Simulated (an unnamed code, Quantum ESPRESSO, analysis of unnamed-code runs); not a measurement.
# Cost and accuracy of the excitation energy of NV in C (Fd-3m)

Aim: to see which settings move the excitation energy of NV in C (Fd-3m) at charge −1, by how much and at what price. Measured: NV- 3A2 - 3E optical zero-phonon line, 1.945 eV (quoted in “NV- - N+ pair centre in 1b diamond”, 2018, arxiv:1807.08889). Measured: negatively charged nitrogen-vacancy centre NV-, ZPL from PL, 637 nm (“Structural, Raman and photoluminescence studies on nanocrystalline diamond films: Effects of ammonia in feedstock”, 2020, arxiv:2006.02664).

Plane-wave PAW DFT in the unnamed code at the zone centre of each supercell. One electron is moved between two levels of one spin (ΔSCF); ground and excited state are relaxed, and both are solved on the line between the minima. Times come from shared hosts of several kinds and count the ground-state single point, the excited relaxation and the points of the line. These are calculated values, not measurements.

The space group named is that of the starting entry; the relaxed host can have a higher one. The structures are local minima reached from one kind of start; other sites or distortions can lie lower, and none is compared here.

## (1) Size of the cell

Images of the defect overlap, and the zone centre samples the host's bands coarsely; both fade as cells grow, though unevenly, since the sampling depends on the cell's shape. All at PBE, 420 eV.

```tsv
host atoms (repeat)	relaxed energy (eV)	up (eV)	down (eV)	ΔQ (amu½ Å)	S	wall time × threads	note
54 (7.6 Å)	1.837	1.974	1.703	0.34	1.34	66 s × 4, 18 points	
64 (7.1 Å)	1.724	1.857	1.604	0.40	1.52	30 s × 4, 16 points	
128 (10.1 Å)	1.801	1.948	1.670	0.45	1.79	6.6 min × 4, 16 points	
216 (10.7 Å)	1.702	1.887	1.541	0.56	2.48	19 min × 4, 16 points	
250 (12.6 Å)	1.743	1.919	1.588	0.54	2.32	33 min × 4, 18 points
```

Over cells of 54 to 250 atoms the excitation energy lies between 1.702 and 1.837 eV, ends at 1.743 and is still moving by 0.040 eV between the last two steps. It doesn't move in one direction.

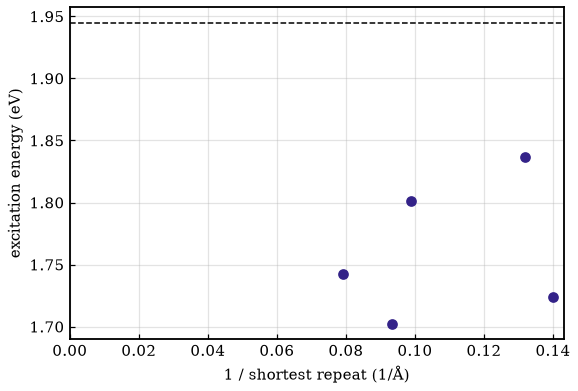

The excitation energy against the inverse repeat of the cell; the dashed line is the measured value.

## (2) Plane-wave cutoff

The host’s cell is kept, and all else is run anew at each cutoff; differences of energies settle sooner than total energies. 64 host atoms, PBE.

```tsv
cutoff (eV)	relaxed energy (eV)	up (eV)	down (eV)	ΔQ (amu½ Å)	S	wall time × threads	note
250	1.794	1.928	1.678	0.40	1.49	63 s × 4, 16 points	
300	1.728	1.858	1.609	0.40	1.49	33 s × 4, 10 points	
420	1.724	1.857	1.604	0.40	1.52	30 s × 4, 16 points	
500	1.725	1.857	1.605	0.40	1.52	48 s × 4, 18 points	
750	1.725	1.857	1.605	0.40	1.52	6.5 min × 4, 16 points
```

Against the cutoff it is within about 0.02 eV of the last value from 300 eV on. The lowest cutoff compared, 250 eV, is off by 0.069 eV.

## (3) Hybrids with their own relaxations

Ground and excited state are relaxed under the hybrid, in the host cell of the semilocal functional. 64 host atoms. The moved electron is shared over degenerate levels; with such half-filled levels exact exchange adds an error of its own, which is not taken out.

```tsv
functional	relaxed energy (eV)	up (eV)	down (eV)	ΔQ (amu½ Å)	S	wall time × threads	note
PBE	1.724	1.857	1.604	0.40	1.52	30 s × 4, 16 points	
HSE06	2.232	2.403	2.082	0.47	1.97	26 min × 4, 10 points	
PBE0	2.434	2.607	2.281	0.47	2.00	18 min × 4, 18 points
```

Against PBE, HSE06 moves it by +0.51 eV at 52 times the thread time and PBE0 moves it by +0.71 eV at 37 times the thread time.

## (4) Another program

The same cell of 64 host atoms and the same functional (PBE) in Quantum ESPRESSO 7.5, with its own relaxed host cell, other potentials and other cutoffs, and occupations typed by the order of bands.

```tsv
program, potentials	relaxed energy (eV)	up (eV)	down (eV)	ΔQ (amu½ Å)	S	wall time × threads	note
unnamed code, own PAW	1.724	1.857	1.604	0.40	1.52	30 s × 4, 16 points	
Quantum ESPRESSO, GBRV 1.5 PBE, 45 Ry	1.747	1.878	1.625	0.40	1.54	–, 8 points
```

The other program lies 0.023 eV from the unnamed code; potentials, lattice constants, where each relaxation ended all go into that.

## (5) Other functionals on fixed structures

Single points at the two structures of PBE, in ground and excited state; exact exchange opens the gap and costs far more. The moved electron is shared over degenerate levels; with such half-filled levels exact exchange adds an error of its own, which is not taken out, so the hybrids' shifts are not those of a whole electron in one level.

```tsv
functional	relaxed energy (eV)	up (eV)	down (eV)	time a point	note
PBE	1.724	1.857	1.604	3.1 s	
HSE06	2.234	2.388	2.097	41 s	
PBE0	2.435	2.590	2.297	40 s	
r2SCAN (500 eV)	1.935	2.078	1.805	9.6 s	
B3LYP	2.301	2.451	2.162	40 s
```

Against PBE, HSE06 shifts it by +0.51 eV at 14 times the time a point, PBE0 shifts it by +0.71 eV at 13 times the time a point, r2SCAN shifts it by +0.21 eV at 3 times the time a point and B3LYP shifts it by +0.58 eV at 13 times the time a point.

## (6) Outcome

```yaml
excitation_energy_largest_cell_compared_250_atoms_pbe: 1.743 eV
spread_over_the_cutoffs: 0.070 eV
excitation_energy_hse06_relaxed: 2.23 eV
excitation_energy_pbe0_relaxed: 2.43 eV
largest_distance_of_the_other_program_from_dft: 0.023 eV
excitation_energy_hse06_on_fixed_structures: 2.23 eV
excitation_energy_pbe0_on_fixed_structures: 2.44 eV
excitation_energy_r2scan_on_fixed_structures: 1.93 eV
excitation_energy_b3lyp_on_fixed_structures: 2.30 eV
measured: 1.945 eV
```

Among the rows shown, the excitation energy spans, largest first: exact exchange with relaxation (0.710 eV), another semilocal functional on fixed structures (0.211 eV), the cell (size and shape) (0.134 eV), the cutoff (0.070 eV) and program and potentials (0.023 eV). Each range rests on a few rows, one of which can set it, so near ranges are not ranked by this. The measured line is at 1.945 eV. Nearest to it is 1.935 eV (r2SCAN on fixed structures); errors of cell size and functional can cancel, so nearness doesn't prove a set-up. S is the Huang–Rhys factor of the ground-state curve, from a fit with one mode; it is left blank where a test flagged a change of state along the line, and that test can miss small changes or flag harmless ones. The moved electron or hole is spread over degenerate levels with fractional occupations, so the state is no single determinant, and the hybrids' values, where shown, carry an error from the half filling. No multiplets, no spin–orbit coupling. The electron or hole is shared over close levels, which can leave out a Jahn–Teller relaxation onto one of them. 5 more set-ups of this series ran and are not shown (functional lda, functional pbesol, functional r2scan, threads 2, threads 1): failed, did not pass the tests of state used here, repeated a row, stood alone in its kind, or finished and is held back. With them the ranges can be wider and the order can change.

Measured cost of this study's runs, whether or not they are used above, on shared hosts:

| program | run | level | formula | atoms | charge | k-mesh | cutoff | hardware | runs | wall time |
| --- | --- | --- | --- | --- | --- | --- | --- | --- | --- | --- |
| unnamed code | relaxation of atoms | PBE, spin-polarised | C62N | 63 | -1 | 1×1×1 | 300 eV | 4 threads of Intel Xeon Platinum 8488C (Sapphire Rapids) | 1 | 8.8 s |
| unnamed code | write-host-input (post-processing) | PBE | C | 2 | 0 | – | – | 4 threads of Intel Xeon Platinum 8488C (Sapphire Rapids) | 2 | 0.18 to 0.23 s each |
| unnamed code | SCF | PBE | C | various | 0 | 1×1×1 | 300 eV | 4 threads of Intel Xeon Platinum 8488C (Sapphire Rapids) | 2 | 1.1 s each |
| unnamed code | SCF and fields at the nuclei, from a saved state | PBE, spin-polarised | C62N | 63 | -1 | 1×1×1 | 300 eV | 4 threads of Intel Xeon Platinum 8488C (Sapphire Rapids) | 1 | 4.3 s |
| unnamed code | SCF, from a saved state | PBE, spin-polarised | C62N | 63 | -1 to 0 | 1×1×1 | 300 eV | 4 threads of Intel Xeon Platinum 8488C (Sapphire Rapids) | 13 | 0.81 to 2.8 s each |
| unnamed code | SCF and bands | PBE | C | 2 | 0 | 13×13×13 | 300 eV | 4 threads of Intel Xeon Platinum 8488C (Sapphire Rapids) | 1 | 0.36 s |
| unnamed code | place-levels (post-processing) | PBE | C62N | 63 | 0 | – | – | 4 threads of Intel Xeon Platinum 8488C (Sapphire Rapids) | 1 | 0.16 s |
| unnamed code | relaxation of atoms, from a saved state | PBE, spin-polarised | C62N | 63 | -1 | 1×1×1 | 300 eV | 4 threads of Intel Xeon Platinum 8488C (Sapphire Rapids) | 1 | 12 s |
| unnamed code | cell relaxation | PBE | C | 2 | 0 | 13×13×13 | 420 eV | 4 threads of Arm Neoverse V2 | 1 | 1.1 s |
| unnamed code | DFPT phonons | PBE | C | 2 | 0 | 11×11×11 | 420 eV | 4 threads of Arm Neoverse V2 | 1 | 6.4 s |
| unnamed code | relaxation of atoms | PBE, spin-polarised | C62N; C248N; C214N | 63 to 249 | -1 | 1×1×1 | 420 eV | 4 threads of Arm Neoverse V2 | 3 | 18 s to 6.4 min each |
| unnamed code | SCF and bands | PBE | C | 2 to 8 | 0 | 2×2×2 to 5×5×5 | 420 eV | 4 threads of Arm Neoverse V2 | 4 | 0.37 to 1.1 s each |
| unnamed code | SCF and fields at the nuclei, from a saved state | PBE, spin-polarised | C62N; C248N; C214N | 63 to 249 | -1 | 1×1×1 to 2×2×2 | 420 eV | 4 threads of Arm Neoverse V2 | 3 | 20 s to 2.4 min each |
| unnamed code | SCF, from a saved state | PBE, spin-polarised | C62N; C248N; C214N | 63 to 249 | -1 to 0 | 1×1×1 to 2×2×2 | 420 eV | 4 threads of Arm Neoverse V2 | 53 | 1.2 s to 2.3 min each |
| unnamed code | place-levels (post-processing) | PBE | C62N; C248N; C214N | 63 to 249 | 0 | – | – | 4 threads of Arm Neoverse V2 | 4 | 0.05 to 0.41 s each |
| unnamed code | relaxation of atoms, from a saved state | PBE, spin-polarised | C62N; C248N; C214N | 63 to 249 | -1 | 1×1×1 | 420 eV | 4 threads of Arm Neoverse V2 | 3 | 15 s to 6.7 min each |
| unnamed code | SCF, from a saved state | HSE06, spin-polarised | C62N | 63 | -1 | 1×1×1 | 420 eV | 4 threads of Arm Neoverse V2 | 4 | 40 to 43 s each |
| unnamed code | SCF, from a saved state | PBE0, spin-polarised | C62N | 63 | -1 | 1×1×1 | 420 eV | 4 threads of Arm Neoverse V2 | 24 | 31 s to 2.1 min each |
| unnamed code | SCF | r2SCAN, spin-polarised | C62N | 63 | -1 | 1×1×1 | 500 eV | 4 threads of Arm Neoverse V2 | 2 | 9.3 s each |
| unnamed code | SCF, from a saved state | r2SCAN, spin-polarised | C62N | 63 | -1 | 1×1×1 | 500 eV | 4 threads of Arm Neoverse V2 | 2 | 9.9 to 10 s each |
| unnamed code | SCF, from a saved state | B3LYP, spin-polarised | C62N | 63 | -1 | 1×1×1 | 420 eV | 4 threads of Arm Neoverse V2 | 4 | 39 to 42 s each |
| unnamed code | SCF | PBE | C | 2 to 216 | 0 | 1×1×1 to 13×13×13 | 420 eV | 4 threads of Arm Neoverse V2 | 6 | 0.15 to 14 s each |
| unnamed code | SCF | PBE | C | 2 to 128 | 0 | 1×1×1 to 13×13×13 | 420 eV | 4 threads of Arm Neoverse V1 | 2 | 0.25 to 4.8 s each |
| unnamed code | relaxation of atoms | PBE, spin-polarised | C126N | 127 | -1 | 1×1×1 | 420 eV | 4 threads of Arm Neoverse V1 | 1 | 77 s |
| unnamed code | SCF and bands | PBE | C | 2 | 0 | 4×4×4 to 8×8×8 | 420 eV | 4 threads of Arm Neoverse V1 | 2 | 0.45 to 0.63 s each |
| unnamed code | SCF and fields at the nuclei, from a saved state | PBE, spin-polarised | C126N | 127 | -1 | 2×2×2 | 420 eV | 4 threads of Arm Neoverse V1 | 1 | 4.6 min |
| unnamed code | SCF, from a saved state | PBE, spin-polarised | C126N | 127 | -1 to 0 | 1×1×1 to 2×2×2 | 420 eV | 4 threads of Arm Neoverse V1 | 19 | 5.9 s to 18 min each |
| unnamed code | write-host-input (post-processing) | PBE | C | 2 | 0 | – | – | 4 threads of Arm Neoverse V1 | 1 | 0.28 s |
| unnamed code | place-levels (post-processing) | PBE | C126N | 127 | 0 | – | – | 4 threads of Arm Neoverse V1 | 2 | 0.09 to 0.29 s each |
| unnamed code | relaxation of atoms, from a saved state | PBE, spin-polarised | C126N | 127 | -1 | 1×1×1 | 420 eV | 4 threads of Arm Neoverse V1 | 1 | 82 s |
| unnamed code | relaxation of atoms | PBE, spin-polarised | C62N | 63 | -1 | 1×1×1 | 420 eV | 1 thread of AMD EPYC 7B13 (Zen 3) | 1 | 43 s |
| unnamed code | SCF and bands | PBE | C | 8 | 0 | 2×2×2 to 4×4×4 | 420 eV | 1 thread of AMD EPYC 7B13 (Zen 3) | 2 | 2.4 s each |
| unnamed code | SCF and fields at the nuclei, from a saved state | PBE, spin-polarised | C62N | 63 | -1 | 2×2×2 | 420 eV | 1 thread of AMD EPYC 7B13 (Zen 3) | 1 | 56 s |
| unnamed code | SCF, from a saved state | PBE, spin-polarised | C62N | 63 | -1 to 0 | 1×1×1 to 2×2×2 | 420 eV | 1 thread of AMD EPYC 7B13 (Zen 3) | 21 | 3.5 to 44 s each |
| unnamed code | write-host-input (post-processing) | PBE | C | 2 | 0 | – | – | 1 thread of AMD EPYC 7B13 (Zen 3) | 1 | 0.24 s |
| unnamed code | place-levels (post-processing) | PBE | C62N | 63 | 0 | – | – | 1 thread of AMD EPYC 7B13 (Zen 3) | 2 | 0.07 to 0.18 s each |
| unnamed code | relaxation of atoms, from a saved state | PBE, spin-polarised | C62N | 63 | -1 | 1×1×1 | 420 eV | 1 thread of AMD EPYC 7B13 (Zen 3) | 1 | 45 s |
| unnamed code | relaxation of atoms | PBE, spin-polarised | C62N | 63 | -1 | 1×1×1 | 420 eV | 2 threads of Arm Neoverse V2 | 1 | 27 s |
| unnamed code | write-host-input (post-processing) | PBE | C | 2 | 0 | – | – | 2 threads of Arm Neoverse V2 | 1 | 0.64 s |
| unnamed code | SCF | PBE | C | 8 | 0 | 2×2×2 | 420 eV | 2 threads of Arm Neoverse V2 | 1 | 0.25 s |
| unnamed code | SCF and fields at the nuclei, from a saved state | PBE, spin-polarised | C62N | 63 | -1 | 1×1×1 | 420 eV | 2 threads of Arm Neoverse V2 | 1 | 12 s |
| unnamed code | SCF, from a saved state | PBE, spin-polarised | C62N | 63 | -1 to 0 | 1×1×1 | 420 eV | 2 threads of Arm Neoverse V2 | 13 | 2.2 to 9.1 s each |
| unnamed code | SCF and bands | PBE | C | 8 | 0 | 2×2×2 | 420 eV | 2 threads of Arm Neoverse V2 | 1 | 1.5 s |
| unnamed code | place-levels (post-processing) | PBE | C62N | 63 | 0 | – | – | 2 threads of Arm Neoverse V2 | 1 | 0.15 s |
| unnamed code | relaxation of atoms, from a saved state | PBE, spin-polarised | C62N | 63 | -1 | 1×1×1 | 420 eV | 2 threads of Arm Neoverse V2 | 1 | 29 s |
| unnamed code | relaxation of atoms | PBE, spin-polarised | C62N | 63 | -1 | 1×1×1 | 420 eV to 500 eV | 4 threads of AMD EPYC 9R45 (Zen 5) | 2 | 7.4 to 8.6 s each |
| unnamed code | write-host-input (post-processing) | PBE | C | 2 | 0 | – | – | 4 threads of AMD EPYC 9R45 (Zen 5) | 4 | 0.11 to 0.15 s each |
| unnamed code | SCF | PBE | C | 8 | 0 | 2×2×2 | 420 eV to 500 eV | 4 threads of AMD EPYC 9R45 (Zen 5) | 2 | 0.12 to 0.16 s each |
| unnamed code | SCF and fields at the nuclei, from a saved state | PBE, spin-polarised | C62N | 63 | -1 | 1×1×1 | 420 eV to 500 eV | 4 threads of AMD EPYC 9R45 (Zen 5) | 2 | 2.9 to 3.7 s each |
| unnamed code | SCF, from a saved state | PBE, spin-polarised | C62N | 63 | -1 to 0 | 1×1×1 | 420 eV to 500 eV | 4 threads of AMD EPYC 9R45 (Zen 5) | 40 | 0.58 to 2.9 s each |
| unnamed code | SCF and bands | PBE | C | 8 | 0 | 2×2×2 | 420 eV to 500 eV | 4 threads of AMD EPYC 9R45 (Zen 5) | 2 | 0.48 to 0.66 s each |
| unnamed code | place-levels (post-processing) | PBE | C62N | 63 | 0 | – | – | 4 threads of AMD EPYC 9R45 (Zen 5) | 2 | 0.1 to 0.12 s each |
| unnamed code | relaxation of atoms, from a saved state | PBE, spin-polarised | C62N | 63 | -1 | 1×1×1 | 420 eV to 500 eV | 4 threads of AMD EPYC 9R45 (Zen 5) | 2 | 5.9 to 9.2 s each |
| unnamed code | write-host-input (post-processing) | PBE | C | 2 | 0 | – | – | 4 threads of Arm Neoverse V2 | 4 | 0.21 to 0.27 s each |
| unnamed code | SCF | PBE | C | 2 to 250 | 0 | 1×1×1 to 13×13×13 | 420 eV | 4 threads of Intel Xeon Platinum 8375C at 2.90GHz (Ice Lake) | 3 | 0.12 to 14 s each |
| unnamed code | relaxation of atoms | PBE, spin-polarised | C62N | 63 | -1 | 1×1×1 | 250 eV | 4 threads of AMD EPYC 7R43 (Zen 3) | 1 | 14 s |
| unnamed code | write-host-input (post-processing) | PBE | C | 2 | 0 | – | – | 4 threads of AMD EPYC 7R43 (Zen 3) | 2 | 0.25 to 0.32 s each |
| unnamed code | SCF | PBE | C | 8 | 0 | 2×2×2 | 250 eV | 4 threads of AMD EPYC 7R43 (Zen 3) | 1 | 0.27 s |
| unnamed code | SCF and fields at the nuclei, from a saved state | PBE, spin-polarised | C62N | 63 | -1 | 1×1×1 | 250 eV | 4 threads of AMD EPYC 7R43 (Zen 3) | 1 | 6.5 s |
| unnamed code | SCF, from a saved state | PBE, spin-polarised | C62N | 63 | -1 to 0 | 1×1×1 | 250 eV | 4 threads of AMD EPYC 7R43 (Zen 3) | 19 | 1.4 to 4.6 s each |
| unnamed code | SCF and bands | PBE | C | 8 | 0 | 2×2×2 | 250 eV | 4 threads of AMD EPYC 7R43 (Zen 3) | 1 | 1.1 s |
| unnamed code | place-levels (post-processing) | PBE | C62N | 63 | 0 | – | – | 4 threads of AMD EPYC 7R43 (Zen 3) | 1 | 0.22 s |
| unnamed code | relaxation of atoms, from a saved state | PBE, spin-polarised | C62N | 63 | -1 | 1×1×1 | 250 eV | 4 threads of AMD EPYC 7R43 (Zen 3) | 1 | 11 s |
| unnamed code | relaxation of atoms | HSE06, spin-polarised | C62N | 63 | -1 | 1×1×1 | 420 eV | 4 threads of Arm Neoverse N1 | 1 | 6.2 min |
| unnamed code | write-host-input (post-processing) | HSE06 | C | 2 | 0 | – | – | 4 threads of Arm Neoverse N1 | 2 | 1.7 to 2.5 s each |
| unnamed code | SCF | HSE06 | C | 8 | 0 | 2×2×2 | 420 eV | 4 threads of Arm Neoverse N1 | 1 | 2.1 s |
| unnamed code | SCF and fields at the nuclei, from a saved state | HSE06, spin-polarised | C62N | 63 | -1 | 1×1×1 | 420 eV | 4 threads of Arm Neoverse N1 | 1 | 2.3 min |
| unnamed code | SCF and bands | HSE06 | C | 8 | 0 | 2×2×2 | 420 eV | 4 threads of Arm Neoverse N1 | 1 | 76 s |
| unnamed code | place-levels (post-processing) | HSE06 | C62N | 63 | 0 | – | – | 4 threads of Arm Neoverse N1 | 1 | 0.16 s |
| unnamed code | SCF, from a saved state | HSE06, spin-polarised | C62N | 63 | -1 | 1×1×1 | 420 eV | 4 threads of Arm Neoverse N1 | 12 | 69 s to 5.3 min each |
| unnamed code | relaxation of atoms, from a saved state | HSE06, spin-polarised | C62N | 63 | -1 | 1×1×1 | 420 eV | 4 threads of Arm Neoverse N1 | 1 | 8.3 min |
| unnamed code | relaxation of atoms | PBE, spin-polarised | C62N | 63 | -1 | 1×1×1 | 750 eV | 4 threads of AMD EPYC 7571 | 1 | 74 s |
| unnamed code | write-host-input (post-processing) | PBE | C | 2 | 0 | – | – | 4 threads of AMD EPYC 7571 | 2 | 0.49 to 2 s each |
| unnamed code | SCF | PBE | C | 8 | 0 | 2×2×2 | 750 eV | 4 threads of AMD EPYC 7571 | 1 | 0.73 s |
| unnamed code | SCF and fields at the nuclei, from a saved state | PBE, spin-polarised | C62N | 63 | -1 | 1×1×1 | 750 eV | 4 threads of AMD EPYC 7571 | 1 | 29 s |
| unnamed code | SCF, from a saved state | PBE, spin-polarised | C62N | 63 | -1 to 0 | 1×1×1 | 750 eV | 4 threads of AMD EPYC 7571 | 19 | 6.7 to 27 s each |
| unnamed code | SCF and bands | PBE | C | 8 | 0 | 2×2×2 | 750 eV | 4 threads of AMD EPYC 7571 | 1 | 4.8 s |
| unnamed code | place-levels (post-processing) | PBE | C62N | 63 | 0 | – | – | 4 threads of AMD EPYC 7571 | 1 | 0.31 s |
| unnamed code | relaxation of atoms, from a saved state | PBE, spin-polarised | C62N | 63 | -1 | 1×1×1 | 750 eV | 4 threads of AMD EPYC 7571 | 1 | 83 s |
| unnamed code | relaxation of atoms | PBE0, spin-polarised | C62N | 63 | -1 | 1×1×1 | 420 eV | 4 threads of Arm Neoverse V2 | 1 | 3 min |
| unnamed code | write-host-input (post-processing) | PBE0 | C | 2 | 0 | – | – | 4 threads of Arm Neoverse V2 | 2 | 1 to 1.7 s each |
| unnamed code | SCF | PBE0 | C | 8 | 0 | 2×2×2 | 420 eV | 4 threads of Arm Neoverse V2 | 1 | 1.1 s |
| unnamed code | SCF and fields at the nuclei, from a saved state | PBE0, spin-polarised | C62N | 63 | -1 | 1×1×1 | 420 eV | 4 threads of Arm Neoverse V2 | 1 | 61 s |
| unnamed code | SCF and bands | PBE0 | C | 8 | 0 | 2×2×2 | 420 eV | 4 threads of Arm Neoverse V2 | 1 | 36 s |
| unnamed code | place-levels (post-processing) | PBE0 | C62N | 63 | 0 | – | – | 4 threads of Arm Neoverse V2 | 1 | 0.09 s |
| unnamed code | relaxation of atoms, from a saved state | PBE0, spin-polarised | C62N | 63 | -1 | 1×1×1 | 420 eV | 4 threads of Arm Neoverse V2 | 1 | 3.9 min |
| unnamed code | relaxation of atoms | PBE, spin-polarised | C52N | 53 | -1 | 1×1×1 | 420 eV | 4 threads of Intel Xeon Platinum 8375C at 2.90GHz (Ice Lake) | 1 | 10 s |
| unnamed code | write-host-input (post-processing) | PBE | C | 2 | 0 | – | – | 4 threads of Intel Xeon Platinum 8375C at 2.90GHz (Ice Lake) | 2 | 0.17 to 0.2 s each |
| unnamed code | SCF and fields at the nuclei, from a saved state | PBE, spin-polarised | C52N | 53 | -1 | 1×1×1 | 420 eV | 4 threads of Intel Xeon Platinum 8375C at 2.90GHz (Ice Lake) | 1 | 6.1 s |
| unnamed code | SCF, from a saved state | PBE, spin-polarised | C52N | 53 | -1 to 0 | 1×1×1 | 420 eV | 4 threads of Intel Xeon Platinum 8375C at 2.90GHz (Ice Lake) | 21 | 1 to 5.4 s each |
| unnamed code | SCF and bands | PBE | C | 2 | 0 | 3×3×3 | 420 eV | 4 threads of Intel Xeon Platinum 8375C at 2.90GHz (Ice Lake) | 1 | 0.34 s |
| unnamed code | place-levels (post-processing) | PBE | C52N | 53 | 0 | – | – | 4 threads of Intel Xeon Platinum 8375C at 2.90GHz (Ice Lake) | 1 | 0.13 s |
| unnamed code | relaxation of atoms, from a saved state | PBE, spin-polarised | C52N | 53 | -1 | 1×1×1 | 420 eV | 4 threads of Intel Xeon Platinum 8375C at 2.90GHz (Ice Lake) | 1 | 11 s |

Each time is that of one step. Some steps read the files of earlier runs, which need not all be listed here.

[Logs are printed without paths, hosts, clocks, repeated set-up lines and the standing remarks that a program may print on its own settings, such as how far it seeks lower states.]

[Hosts, paths, dates, database ids (printed as entryN), source tags and the programs' standing remarks are cut or masked in the printed files.]
